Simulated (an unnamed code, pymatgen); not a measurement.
# The cell of V₃Ge by six functionals, against the measured one

V₃Ge (space group Pm3̄n, No. 223), with a = 4.775 Å, as measured (Soviet Physics - Solid State 20, 2090 (1978)). The cell and the atoms were relaxed at zero pressure with six functionals in the unnamed code.

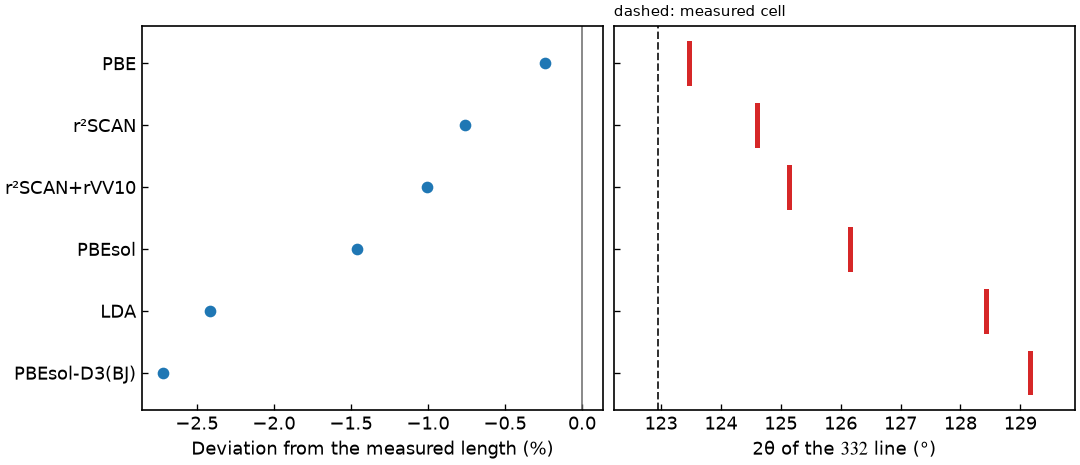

The volume deviates by −7.9 % with PBEsol-D3(BJ), the smallest cell, to −0.7 % with PBE, the largest. LDA, PBEsol and PBE follow in their usual order: LDA binds most strongly, PBE least. The dispersion correction in PBEsol-D3(BJ) makes the cell's volume 3.8 % smaller than with PBEsol alone. Only with r²SCAN+rVV10 and r²SCAN does a magnetic moment remain. The spins were started parallel; another magnetic order, which wasn't tried, would change the cell. In a powder pattern that matters: with Co Kα₁ radiation (1.7890 Å) the (332) line stands at 122.96° for the measured cell and between 123.46° and 129.17° for the computed ones, a smaller cell giving the larger angle. The computed cells leave out thermal expansion and zero-point motion, which usually make a real cell slightly larger; the temperature of the measurement isn't recorded.

| functional | a (Å) | volume (%) |
| --- | --- | --- |
| measured | 4.775 |  |
| PBEsol-D3(BJ) | 4.645 | −7.9 |
| LDA | 4.660 | −7.1 |
| PBEsol | 4.705 | −4.3 |
| r²SCAN+rVV10 | 4.727 | −3.0 |
| r²SCAN | 4.739 | −2.3 |
| PBE | 4.764 | −0.7 |

Measured cost of the runs behind these results (V3Ge), all on 8 threads of Arm Neoverse V1, shared host:

| program | run | level | atoms | k-mesh | cutoff | wall time |
| --- | --- | --- | --- | --- | --- | --- |
| pymatgen | X-ray powder pattern | – | – | – | – | 1.8 s |
| unnamed code | cell relaxation | PBEsol, spin-polarised | 8 | 7×7×7 | 420 eV | 23 s |
| unnamed code | cell relaxation | PBE, spin-polarised | 8 | 7×7×7 | 420 eV | 18 s |
| unnamed code | cell relaxation | LDA, spin-polarised | 8 | 7×7×7 | 420 eV | 28 s |
| unnamed code | cell relaxation | r2SCAN, spin-polarised | 8 | 7×7×7 | 500 eV | 56 s |
| unnamed code | cell relaxation | r2SCAN+rVV10, spin-polarised | 8 | 7×7×7 | 500 eV | 67 s |
| unnamed code | cell relaxation | PBEsol-D3(BJ), spin-polarised | 8 | 7×7×7 | 420 eV | 30 s |
